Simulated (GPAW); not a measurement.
The F K edge of atom 2 in CaF2 (Fluorite, Fm-3m), with 4 Ca at 2.37 Å (tetrahedral, site symmetry -43m), was computed in 2 ways: full core hole (charged cell) and no core hole. Program and functional: GPAW, PBE, Gaussian full width 0.9 eV up to 4 eV, rising linearly to 3.5 eV at 25 eV; cells of 3 and 12 atoms (the run without a hole in the smaller).

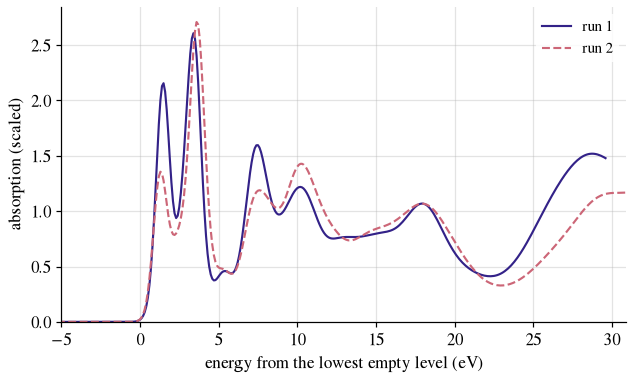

Each run is counted from its own lowest empty level or Fermi level and scaled to a mean of 1 over its first 20 eV.

Which run is which?

Run 1: full core hole (charged cell) (area from −2 to 6 eV 6.6, main maxima 1.5 eV (2.16), 3.4 eV (2.61), 7.5 eV (1.60) and 10.2 eV (1.22)). Run 2: no core hole (area from −2 to 6 eV 6.3, main maxima 1.3 eV (1.36), 3.6 eV (2.71), 7.6 eV (1.19) and 10.3 eV (1.43)). With each curve scaled to its own mean, the area from −2 to 6 eV with the hole is 6.6 against 6.3, and the centre of weight from −1 to 20 eV moves by -0.4 eV (first and strongest maxima below 20 eV: 1.3 eV (1.36), 3.6 eV (2.71) and 10.3 eV (1.43) without the hole, 1.5 eV (2.16), 3.4 eV (2.61) and 7.5 eV (1.60) with it); the shape changes all the same, by 24 % r.m.s.

Wall times of the underlying runs (GPAW, PBE, CaF2, cutoff 500 eV), all on 4 MPI ranks of Intel Xeon 6975P-C (Granite Rapids), shared host:

| run | atoms | k-mesh | spectrum's k-mesh | empty bands | core hole | wall time |
| --- | --- | --- | --- | --- | --- | --- |
| SCF | 3 | 8×8×8 | – | – | – | 4 s |
| core-level spectrum | 3 | 8×8×8 | 7×7×7 | 28 | – | 11 s |
| core-level spectrum | 12 | 4×4×4 | 4×4×4 | 100 | FCH | 34 s |

[Hosts, paths, dates, database ids (printed as entryN), source tags and the programs' standing remarks are cut or masked in the printed files.]

[Lists of maxima count a maximum above −3 eV only where it reaches 4 % of the highest in the window and stands out from its surroundings by 2 % of it (1.5 % where it reaches 55 %); shoulders and weaker maxima are passed over, and of the rest the first, up to two pre-edge ones and the few strongest are named.]
